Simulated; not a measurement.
# Angle-resolved view of bilayer ScCl3, part 2 of 3

How far below the vacuum do the levels of bilayer ScCl3 lie, and where along the normal do they sit?

DFT, PBEsol, plane-wave PAW, default files, scalar-relativistic (the session's first sound run).

So far, ionisation potential, upper face (eV): step 3 (relaxation) 8.14.

**4. Layer-resolved bands, DOS and potential**

The main run: bands along the zone's path, each state's share in the top and middle regions, the DOS and the planar potential.

Contents of input.yaml:

```yaml
crystal:
  lattice:
    - [6.3840000001, 0.0, 0.0]
    - [-3.1920000001, 5.5287061779, 0.0]
    - [0.0, 0.0, 23.8425866667]
  atoms:
    - { symbol: Cl, position: [0.6967982701, 0.6668401971, 0.6794445057] }
    - { symbol: Cl, position: [-0.029958073, 0.3032017299, 0.6794445057] }
    - { symbol: Cl, position: [0.3331598029, 1.029958073, 0.6794445057] }
    - { symbol: Sc, position: [0.0, 0.0, 0.620466905] }
    - { symbol: Sc, position: [0.6666666667, 0.3333333333, 0.6205451024] }
    - { symbol: Cl, position: [-0.0285418908, 0.6662866365, 0.5619560241] }
    - { symbol: Cl, position: [0.6948285273, 1.0285418908, 0.5619560241] }
    - { symbol: Cl, position: [0.3337133635, 0.3051714727, 0.5619560241] }
    - { symbol: Cl, position: [1.0285418908, 0.3337133635, 0.4380439759] }
    - { symbol: Cl, position: [0.3051714727, -0.0285418908, 0.4380439759] }
    - { symbol: Cl, position: [0.6662866365, 0.6948285273, 0.4380439759] }
    - { symbol: Sc, position: [0.3333333333, 0.6666666667, 0.3794548976] }
    - { symbol: Sc, position: [0.0, 0.0, 0.379533095] }
    - { symbol: Cl, position: [0.3032017299, 0.3331598029, 0.3205554943] }
    - { symbol: Cl, position: [1.029958073, 0.6967982701, 0.3205554943] }
    - { symbol: Cl, position: [0.6668401971, -0.029958073, 0.3205554943] }
kpoints:
  mp_grid: { grid: [6, 6, 1] }
scf:
  occupations: { method: fermi_dirac, width: 0.02 }
  n_extra_bands: 22
hamiltonian:
  xc: pbesol
  pseudopotentials: { kind: paw }
output:
  forces: true
  write_potential: true
  volumetric_format: []
  dos:
    projected: true
    de: 0.05
    e_range: [-30, 12]
    method: { smearing: { sigma: 0.12, scheme: gaussian } }
  eigenstates:
    kpoints:
      - [0.33333333, 0.33333333, 0.0]
      - [0.3125, 0.3125, 0.0]
      - [0.29166667, 0.29166667, 0.0]
      - [0.27083333, 0.27083333, 0.0]
      - [0.25, 0.25, 0.0]
      - [0.22916667, 0.22916667, 0.0]
      # [... 30 more points ...]
      - [0.375, 0.25, 0.0]
      - [0.35416667, 0.29166667, 0.0]
    e_range: [-8.0, 6.0]
    unfold:
      supercell_matrix: [[1, 0, 0], [0, 1, 0], [0, 0, 1]]
      layers:
        axis: 3
        edges: [0.152788, 0.408788, 0.411805, 0.588195, 0.591249, 0.84721]
```

Run with:

```sh
> dft run input.yaml --threads 8 --pin off --max-ram 20480MiB --backend cpu --events-out ev --progress --plain --runs-dir out
```

Numbers of over 12 decimals in the logs are rounded to 6 here.

The log of the run:

```text
[...]
Crystal: 16 atoms, lattice volume = 841.530 Å³
Basis set: ecut = 420 eV, 16507 PW (Γ), exchange–correlation on 90×90×320 points (8 copies of the dense FFT grid, shifted against one another)
Bands: 86, of which v1, the nominal top of the filled ones, is band 64 counted from 1 (63 counted from 0)
Symmetry: 6 space group operations
[...]
k-points: 8 of 36
[...]
SCF iter   1: F=—  HF=-21209.291411 eV  |F-HF|=—  |Δ(HF+E_count)|=         —  Δρ=2.97e-3  dr2=1.40e-1  ethr=1.77e-3  ⟨swp⟩=7.0  Hψ=2930  notcnv=0  defer=6
[...]
SCF iter   8: F=-21209.260845 eV  HF=-21209.260845 eV  |F-HF|=2.71e-9  |Δ(HF+E_count)|=   1.03e-9  Δρ=8.62e-7  dr2=1.00e-8  ethr=7.81e-11  ⟨swp⟩=20.9  Hψ=5234  notcnv=0
SCF 1 converged in 8 iterations: F = -21209.260845 eV  dr2 = 1.00e-8
[...]
SCF converged after 8 iterations
Free energy (F): -21209.260845 eV
[...]
Internal energy: -21209.260845 eV  (E = F + TS)
E sigma→0 (E₀):  -21209.260845 eV
Fermi energy:    -1.358427 eV
[...]
--- Forces (eV/Å), atoms counted from 1 ---
  atom   1  Cl     0.00729214     0.00007801     0.03166470
  atom   2  Cl    -0.00357851    -0.00635419     0.03166470
  atom   3  Cl    -0.00371363     0.00627618     0.03166470
  atom   4  Sc    -0.00000000    -0.00000000     0.04519868
  atom   5  Sc    -0.00000000     0.00000000     0.04955424
  atom   6  Cl    -0.00186109     0.00118158     0.00881681
  atom   7  Cl     0.00195382     0.00102096     0.00881681
  atom   8  Cl    -0.00009273    -0.00220254     0.00881681
  atom   9  Cl     0.00186109    -0.00118158    -0.00881681
  atom  10  Cl    -0.00195382    -0.00102096    -0.00881681
  atom  11  Cl     0.00009273     0.00220254    -0.00881681
  atom  12  Sc     0.00000000    -0.00000000    -0.04955424
  atom  13  Sc     0.00000000     0.00000000    -0.04519868
  atom  14  Cl    -0.00729214    -0.00007801    -0.03166470
  atom  15  Cl     0.00357851     0.00635419    -0.03166470
  atom  16  Cl     0.00371363    -0.00627618    -0.03166470
  max |Σ_I F_I| component: 6.94e-18 eV/Å
--- Band table (eV; the first three rows and the last of 8) ---
  k-point 0: bands = [... 60 lower, -3.3672, -3.3672, -3.3301, -3.3301, 0.9126, 0.9126, 0.9140, 0.9253, ... 18 higher]
  k-point 1: bands = [... 60 lower, -3.4861, -3.4172, -3.3685, -3.2908, 0.7834, 0.7875, 0.8290, 0.8775, ... 18 higher]
  k-point 2: bands = [... 60 lower, -3.4678, -3.4025, -3.3768, -3.3148, 0.6613, 0.6688, 0.6915, 0.7167, ... 18 higher]
  k-point 7: bands = [... 60 lower, -3.5228, -3.4549, -3.4549, -3.4266, 0.5748, 0.5990, 0.5990, 0.6238, ... 18 higher]
```

It took 20 s on 8 threads of AMD EPYC 7B13 (Zen 3), shared host; peak memory 3.9 GiB; 2.5 min of CPU time.

Numbers from this step:

```yaml
free_energy: -21209.2608 eV
fermi_energy: -1.358 eV
gap_on_the_k_mesh: 3.866 eV
zero_of_energy: valence-band maximum
share_of_occupied_states_in_no_projected_shell: 0.0037 of the occupied states in the window
ionisation_potential_upper_face: 8.113 eV
ionisation_potential_lower_face: 8.113 eV
```

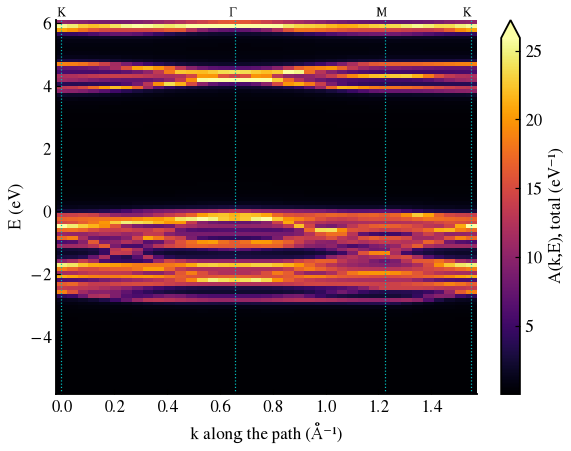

A(k,E), total over k along the path and E. Zero: valence-band maximum.

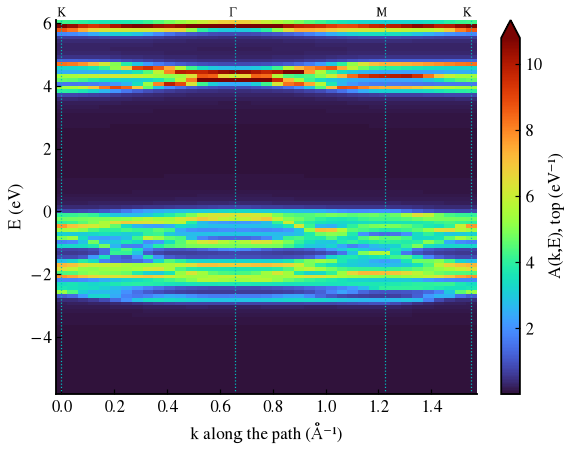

A(k,E), top over k along the path and E. Zero: valence-band maximum.

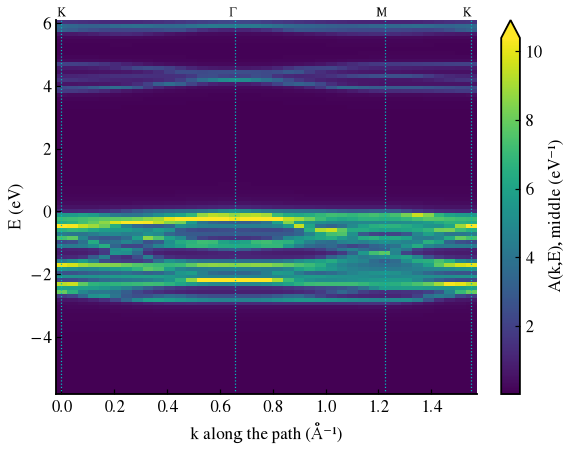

A(k,E), middle over k along the path and E. Zero: valence-band maximum.

Peaks of A(k,E) at the labelled points: for each region the eleven nearest the zero at most, each over 6 % of that point's highest, and the highest may be left out; weight and spread sum the levels within three half widths or 0.3 eV, so near peaks share levels. Peaks of the spectral function, the first 40 of 99 rows:

| point | weight on | E (eV) | A (1/eV) | weight near the peak | rms spread of levels (eV) |
| --- | --- | --- | --- | --- | --- |
| K | total | -2.47 | 13.87 | 7 | 0.103 |
| K | total | -2.37 | 21.33 | 9 | 0.182 |
| K | total | -2.09 | 20.7 | 9 | 0.201 |
| K | total | -1.83 | 18.18 | 11 | 0.169 |
| K | total | -1.69 | 26.67 | 8 | 0.099 |
| K | total | -1.07 | 14.46 | 5 | 0.12 |
| K | total | -0.83 | 21.24 | 8 | 0.171 |
| K | total | -0.65 | 19.38 | 10 | 0.143 |
| K | total | -0.49 | 27.46 | 10 | 0.135 |
| K | total | -0.31 | 18.77 | 11 | 0.152 |
| K | total | -0.17 | 21.96 | 7 | 0.104 |
| K | top | -2.37 | 4.493 | 2.456 | 0.2 |
| K | top | -2.09 | 7.647 | 2.844 | 0.18 |
| K | top | -1.93 | 5.005 | 3.666 | 0.168 |
| K | top | -1.85 | 6.315 | 3.666 | 0.168 |
| K | top | -1.69 | 7.64 | 2.526 | 0.103 |
| K | top | -1.07 | 4.342 | 1.438 | 0.12 |
| K | top | -0.83 | 5.981 | 2.38 | 0.174 |
| K | top | -0.65 | 5.908 | 2.893 | 0.14 |
| K | top | -0.49 | 7.895 | 2.87 | 0.136 |
| K | top | -0.31 | 5.098 | 3.127 | 0.155 |
| K | top | -0.17 | 6.348 | 1.915 | 0.101 |
| K | middle | -2.57 | 7.981 | 3.434 | 0.104 |
| K | middle | -2.35 | 11.95 | 4.129 | 0.167 |
| K | middle | -2.09 | 5.212 | 3.187 | 0.206 |
| K | middle | -1.83 | 5.401 | 3.525 | 0.162 |
| K | middle | -1.67 | 11.03 | 2.83 | 0.083 |
| K | middle | -1.07 | 5.531 | 2.052 | 0.118 |
| K | middle | -0.83 | 9.017 | 3.131 | 0.166 |
| K | middle | -0.65 | 7.312 | 4.09 | 0.148 |
| K | middle | -0.49 | 11.33 | 4.126 | 0.133 |
| K | middle | -0.33 | 8.282 | 4.582 | 0.147 |
| K | middle | -0.17 | 8.881 | 3.053 | 0.107 |
| Γ | total | -2.77 | 14.76 | 3 | 0.042 |
| Γ | total | -2.21 | 23.48 | 9 | 0.11 |
| Γ | total | -2.03 | 28.37 | 11 | 0.172 |
| Γ | total | -1.69 | 24.88 | 6 | 0.065 |
| Γ | total | -1.03 | 26.25 | 6 | 0.063 |
| Γ | total | -0.73 | 8.659 | 5 | 0.222 |
| Γ | total | -0.55 | 9.875 | 5 | 0.174 |

The DOS has structure finer than the step of the table below, so its rows give means over 2 eV, whole bins alone (the curve runs from -28.0 to 6.96 eV). Peaks (eV: height): total -26.4: 99.1, -12.7: 69.1, -0.2: 40.0, 5.9: 47.8; Cl 3p -2.0: 28.5, -0.2: 38.8, 5.9: 9.47; Cl 3s -12.7: 65.3; Sc 3d -1.7: 5.29, 4.0: 23.1, 4.4: 27.0, 5.9: 34.1; Sc 4s -13.2: 2.06, -2.8: 1.52.

* holds the states left over by the projection beside any projected weight of its own. DOS against E, zero at the valence-band maximum; means over each step; values in states/eV/cell:

| E (eV) | total | Cl 3p | Cl 3s | Sc 3d | Sc 4s | Sc 4p* | Sc 3p |
| --- | --- | --- | --- | --- | --- | --- | --- |
| -26 | 12.0 | 0.104 | 0.0458 | 0.00318 | 0.00564 | 0 | 11.8 |
| -24 | 0 | 0 | 0 | 0 | 0 | 0 | 0 |
| -22 | 0 | 0 | 0 | 0 | 0 | 0 | 0 |
| -20 | 0 | 0 | 0 | 0 | 0 | 0 | 0 |
| -18 | 0 | 0 | 0 | 0 | 0 | 0 | 0 |
| -16 | 0 | 0 | 0 | 0 | 0 | 0 | 0 |
| -14 | 2.44 | 0.0150 | 2.02 | 0.0237 | 0.373 | 0.00759 | 0 |
| -12 | 9.56 | 0.0325 | 9.00 | 0.373 | 0.102 | 0.0505 | 0 |
| -10 | 0 | 0 | 0 | 0 | 0 | 0 | 0 |
| -8 | 0 | 0 | 0 | 0 | 0 | 0 | 0 |
| -6 | 0 | 0 | 0 | 0 | 0 | 0 | 0 |
| -4 | 0.0871 | 0.0712 | 0.00113 | 0.00509 | 0.00918 | 5.1e-4 | 0 |
| -2 | 20.6 | 17.6 | 0.194 | 2.24 | 0.386 | 0.221 | 0 |
| 0 | 15.3 | 14.6 | 0.0482 | 0.538 | 0.0278 | 0.0977 | 0 |
| 2 | 0 | 0 | 0 | 0 | 0 | 0 | 0 |
| 4 | 12.0 | 1.22 | 0.0134 | 10.4 | 0.0532 | 0.286 | 0 |

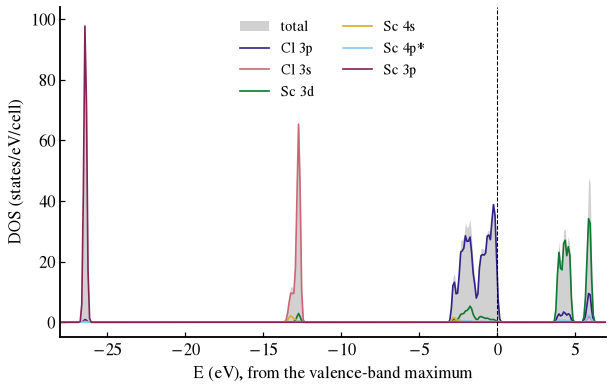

DOS against E.

Sums over each group's atoms; a table of it gives point samples, which can step over narrow peaks. Table of DOS of the group by E, zero at the valence-band maximum; 7 of 12 lines; values in states/eV:

| E (eV) | other layers: Cl 3p | layer 1: Cl 3p | layer 3: Cl 3p | other layers: Cl 3s | layer 1: Cl 3s | layer 3: Cl 3s | layer 2: Sc 3d |
| --- | --- | --- | --- | --- | --- | --- | --- |
| -15.0 | 0 | 0 | 0 | 0 | 0 | 0 | 0 |
| -12.5 | 0.0229 | 0.0112 | 0.0117 | 7.52 | 4.27 | 3.25 | 0.303 |
| -10.0 | 0 | 0 | 0 | 0 | 0 | 0 | 0 |
| -7.5 | 0 | 0 | 0 | 0 | 0 | 0 | 0 |
| -5.0 | 0 | 0 | 0 | 0 | 0 | 0 | 0 |
| -2.5 | 7.02 | 2.69 | 4.33 | 0.165 | 0.0844 | 0.0806 | 0.714 |
| 0.0 | 7.76 | 3.90 | 3.86 | 0.00806 | 0.00290 | 0.00516 | 0.116 |
| 2.5 | 0 | 0 | 0 | 0 | 0 | 0 | 0 |
| 5.0 | 0.00950 | 0.00472 | 0.00478 | 7.1e-5 | 3.7e-5 | 3.4e-5 | 0.0891 |

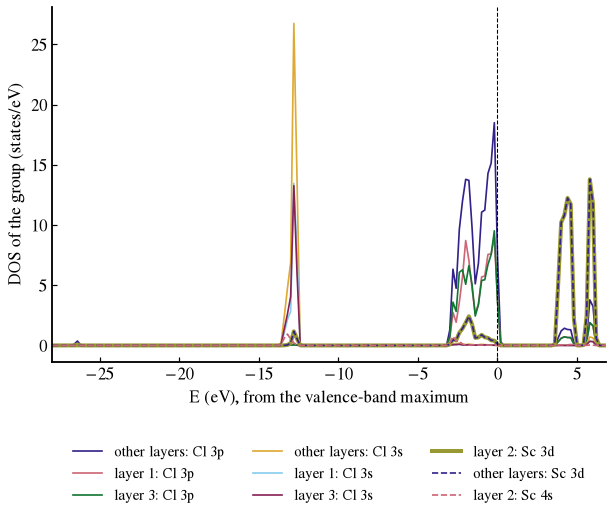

DOS of the group against E.

This run's widths, added to any smearing of the DOS itself: Gaussian 0.3 eV, Lorentzian 0.2 eV plus 0.08 an eV of depth. Intensity against binding energy, zero at the valence-band maximum; values in % of the maximum within 13 eV:

| binding energy (eV) | 21.2 eV | 150 eV | 1486.7 eV | 5950 eV | 9251.7 eV |
| --- | --- | --- | --- | --- | --- |
| 0 | 60.7 | 60.5 | 43.2 | 11.6 | 7.66 |
| 5 | 1.15 | 1.55 | 1.68 | 0.994 | 0.905 |
| 10 | 0.169 | 2.24 | 5.54 | 5.25 | 5.21 |
| 15 | - | 3.61 | 9.32 | 8.88 | 8.81 |
| 20 | - | 1.67 | 2.93 | 1.53 | 1.31 |
| 25 | - | 17.2 | 27.1 | 9.37 | 6.55 |

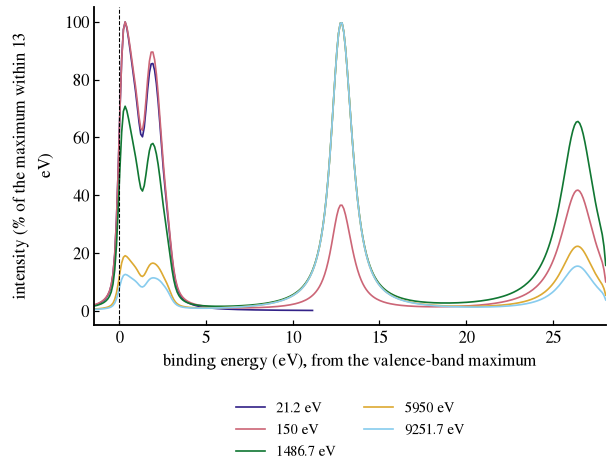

Intensity, plotted against binding energy.

Maxima picked by a test of local sharpness, so broad peaks and shoulders can be missing; peaks within 0.45 eV of a curve's cut are left out. Valence peaks, by row:

| photon energy (eV) | binding energy (eV) | height (% of the maximum within 13 eV) | main shell | its share (%) |
| --- | --- | --- | --- | --- |
| 21.2 | 1.918 | 85.83 | Cl 3p | 89.4 |
| 21.2 | 0.3176 | 100 | Cl 3p | 97.4 |
| 150 | 26.42 | 41.78 | Sc 3p | 99.06 |
| 150 | 12.82 | 36.67 | Cl 3s | 93.56 |
| 150 | 1.918 | 89.86 | Cl 3p | 84.37 |
| 150 | 0.3176 | 100 | Cl 3p | 95.78 |
| 1487 | 26.42 | 65.54 | Sc 3p | 99.04 |
| 1487 | 12.82 | 100 | Cl 3s | 98.65 |
| 1487 | 1.918 | 57.99 | Cl 3p | 93.92 |
| 1487 | 0.3176 | 70.87 | Cl 3p | 97.83 |
| 5950 | 26.42 | 22.35 | Sc 3p | 97.7 |
| 5950 | 12.82 | 100 | Cl 3s | 99.12 |
| 5950 | 1.918 | 16.52 | Cl 3p | 85.14 |
| 5950 | 0.3176 | 19.07 | Cl 3p | 93.92 |
| 9252 | 26.42 | 15.47 | Sc 3p | 96.76 |
| 9252 | 12.82 | 100 | Cl 3s | 99.16 |
| 9252 | 1.968 | 11.41 | Cl 3p | 78.48 |
| 9252 | 0.3676 | 12.6 | Cl 3p | 90.53 |

The planar mean, electrostatic potential oscillates, so the rows of the table below give means over windows of 2.5 Å about each position, cut where the curve ends. Its maxima inside the range that stand out by 2 % of the span (Å: eV): 8.5: -0.159, 9.7: -0.175, 11.9: 7.61, 14.2: -0.175, 15.3: -0.159. Its minima: 7.7: -3.19, 9.1: -2.76, 10.4: -3.20, 13.4: -3.20, 14.8: -2.76, 16.1: -3.19.

From the valence-band maximum. Table of planar mean, electrostatic potential by z; means over each step:

| z (Å) | planar mean, electrostatic potential (eV) |
| --- | --- |
| 0.0 | 8.11 |
| 2.5 | 8.11 |
| 5.0 | 8.07 |
| 7.5 | 1.14 |
| 10.0 | -1.09 |
| 12.5 | 3.49 |
| 15.0 | -1.59 |
| 17.5 | 5.60 |
| 20.0 | 8.11 |
| 22.5 | 8.11 |

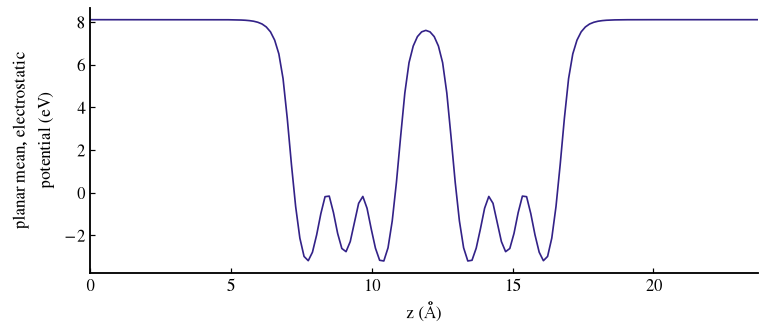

Planar mean, electrostatic potential against z.

The intensity has structure finer than the step of the table below, so its rows give means over 2.5 eV, whole bins alone (the curve runs from -28.0 to 1.46 eV). Peaks (eV: height): Cl K-beta -0.64: 99.9; Cl K-beta, E along x -0.64: 96.5; Cl K-beta, E along y -0.64: 96.5; Cl K-beta, E along z -0.64: 107; Cl L2,3 -12.84: 99.8.

Shapes are the site's partial DOS without matrix elements, which overweights lines from ligand s bands. The intensity by emission energy less the core level's binding energy, zero at the valence-band maximum; means over each step; values in % of the unpolarised maximum:

| emission energy less the core level's binding energy (eV) | Cl K-beta | Cl K-beta, E along x | Cl K-beta, E along y | Cl K-beta, E along z | Cl L2,3 | Sc L-alpha |
| --- | --- | --- | --- | --- | --- | --- |
| -25.0 | 0.207 | 0.211 | 0.211 | 0.199 | 0.405 | 0.0898 |
| -22.5 | 0.122 | 0.123 | 0.123 | 0.120 | 0.469 | 0.0926 |
| -20.0 | 0.130 | 0.130 | 0.130 | 0.130 | 0.834 | 0.148 |
| -17.5 | 0.168 | 0.167 | 0.167 | 0.169 | 2.05 | 0.321 |
| -15.0 | 0.259 | 0.251 | 0.251 | 0.276 | 13.3 | 1.69 |
| -12.5 | 0.448 | 0.421 | 0.421 | 0.503 | 63.8 | 8.22 |
| -10.0 | 0.582 | 0.583 | 0.583 | 0.581 | 6.52 | 1.11 |
| -7.5 | 1.19 | 1.20 | 1.20 | 1.16 | 1.54 | 0.577 |
| -5.0 | 4.56 | 4.68 | 4.68 | 4.31 | 0.726 | 1.63 |
| -2.5 | 58.1 | 59.6 | 59.6 | 55.0 | 1.77 | 54.5 |
| 0.0 | 62.0 | 60.1 | 60.1 | 65.8 | 0.824 | 25.2 |

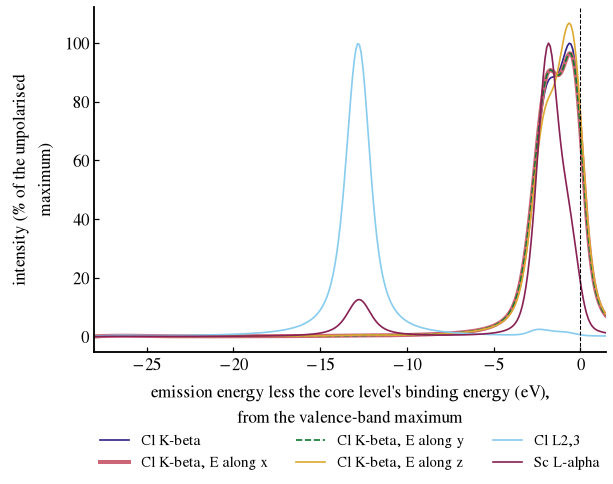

Intensity against emission energy less the core level's binding energy.

The spectra weight each projected shell by its atomic cross section (Dirac–Hartree–Slater) and angular factor, for unpolarised light with the analyser at 90° from the beam. Broadening, on top of any smearing of the DOS itself: a Gaussian of 0.3 eV and a Lorentzian of 0.2 eV plus 0.08 times the binding energy (full widths), Fermi edge at 300 K. Each atom is damped by exp[−depth/(λ cos θ)], θ = 30° from the normal, λ from the universal curve. Curves are cut 10 eV under the photon energy, above any shell that the free atom's threshold puts out of reach, or at the lower edge of the window: 11.2 eV at 21.2 eV, 28.1 eV at 150 eV, 28.1 eV at 1486.7 eV, 28.1 eV at 5950 eV and 28.1 eV at 9251.7 eV. A star in tables and legends marks shells that hold the states left over by the projection (0.4 % of the filled ones), a stand-in for orbitals that the files don't project on. Dipole terms alone, which is rough above 3 keV; no background, satellites or final-state effects.

Share of each shell in the spectrum's area (%), by photon energy:

| shell | 21.2 eV | 150 eV | 1486.7 eV | 5950 eV | 9251.7 eV |
| --- | --- | --- | --- | --- | --- |
| Cl 3s | 0.0 | 16.5 | 37.3 | 66.2 | 74.3 |
| Cl 3p | 93.3 | 50.2 | 28.5 | 13.0 | 9.3 |
| Sc 3p | 0.0 | 27.0 | 33.2 | 19.7 | 15.2 |
| Sc 3d | 6.7 | 6.0 | 0.4 | 0.1 | 0.0 |

Cross sections used, in Mb an electron:

| shell | 21.2 eV | 150 eV | 1486.7 eV | 5950 eV | 9251.7 eV |
| --- | --- | --- | --- | --- | --- |
| Cl 3s | - | 0.079 | 0.0012 | 4.5e-5 | 1.4e-5 |
| Cl 3p | 2.7 | 0.088 | 3.8e-4 | 4.0e-6 | 8.2e-7 |
| Sc 3p | - | 0.17 | 0.0015 | 2.0e-5 | 4.4e-6 |
| Sc 3d | 3.1 | 0.12 | 5.7e-5 | 1.7e-7 | 2.4e-8 |

Regions along c: top from 14.1 to 20.2 Å, middle from 9.8 to 14.0 Å.

States with weight above 0.08 nearest the zero at K of the zone, within the window kept, -2.9 to 6.0 eV (levels that the program groups as degenerate share a row):

| E (eV) | weight, total | weight, top | weight, middle |
| --- | --- | --- | --- |
| -0.81 | 1.00 | 0.27 | 0.45 |
| -0.65 | 2.00 | 0.62 | 0.73 |
| -0.58 | 1.00 | 0.32 | 0.34 |
| -0.49 | 2.00 | 0.57 | 0.83 |
| -0.49 | 1.00 | 0.32 | 0.35 |
| -0.45 | 1.00 | 0.23 | 0.53 |
| -0.32 | 2.00 | 0.53 | 0.91 |
| -0.23 | 1.00 | 0.28 | 0.42 |
| -0.16 | 2.00 | 0.58 | 0.81 |
| -0.14 | 1.00 | 0.30 | 0.39 |

States with weight above 0.08 nearest the zero at Γ of the zone, within the window kept, -2.9 to 6.0 eV (levels that the program groups as degenerate share a row):

| E (eV) | weight, total | weight, top | weight, middle |
| --- | --- | --- | --- |
| -1.03 | 2.00 | 0.61 | 0.75 |
| -1.00 | 2.00 | 0.67 | 0.62 |
| -0.73 | 1.00 | 0.34 | 0.30 |
| -0.56 | 1.00 | 0.31 | 0.37 |
| -0.47 | 1.00 | 0.25 | 0.48 |
| -0.27 | 2.00 | 0.64 | 0.69 |
| -0.21 | 2.00 | 0.39 | 1.18 |
| -0.08 | 1.00 | 0.27 | 0.43 |
| -0.08 | 2.00 | 0.69 | 0.59 |
| -0.04 | 2.00 | 0.50 | 0.97 |

The largest force component on a free atom is 0.050 eV/Å, a little over the usual target of 0.03 eV/Å.

(Part 2 of 3 ends here.)

[Logs are printed without paths, hosts, clocks, repeated set-up lines and the standing remarks that a program may print on its own settings, such as how far it seeks lower states.]

[Hosts, paths, dates, database ids (printed as entryN), source tags and the programs' standing remarks are cut or masked in the printed files.]

[Maps of the electrostatic potential energy from the program leave out the sawtooth potential of an applied field or a dipole correction, so their vacuum need not be flat; work functions include it.]
